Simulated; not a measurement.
# Which axis? Three views of Ti₃In

Ti₃In in the hexagonal space group P6₃/mmc, with a = 5.900 Å and c = 4.773 Å. The picture shows the structure after relaxing cell and atoms with r²SCAN.

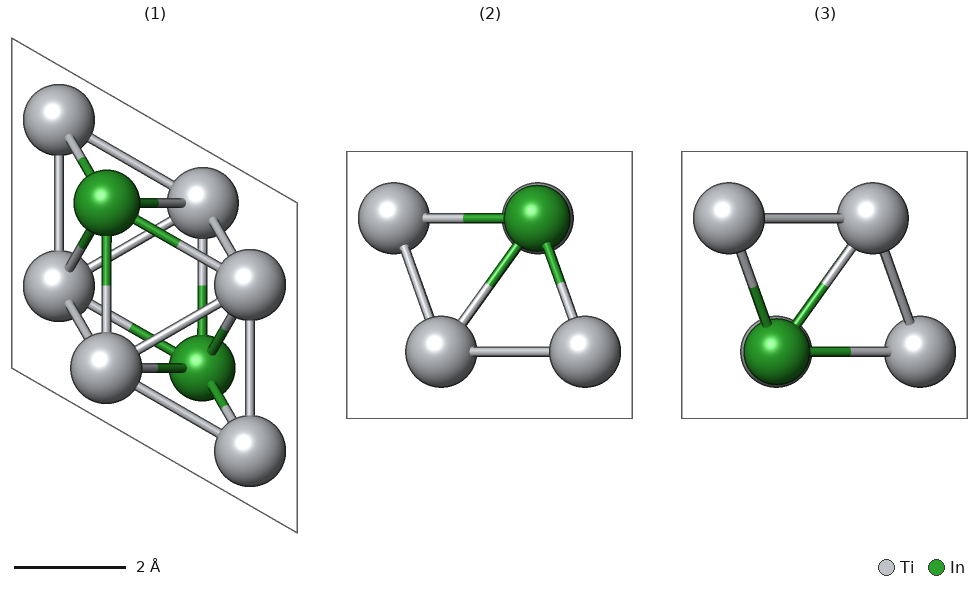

## Read from the plot

1. Which panel looks down c?

## Answers

1. Panel (1). Down c the outline of a hexagonal cell is a rhombus with angles of 60° and 120°, 5.90 Å on a side. The other two show rectangles of 5.11 by 4.77 Å, since a and b make an angle of 120° and so one of them is seen foreshortened.

Atoms that lie behind one another merge in such a view: the 8 balls drawn show at 4 places down a, 4 places down b and 8 places down c.

The run says nothing on whether this crystal structure is the stable one.

Measured cost: 36 s on 4 threads of Arm Neoverse V2, shared host (cell relaxation, r2SCAN, Ti3In, 8 atoms, k-mesh 8×8×8, cutoff 500 eV).
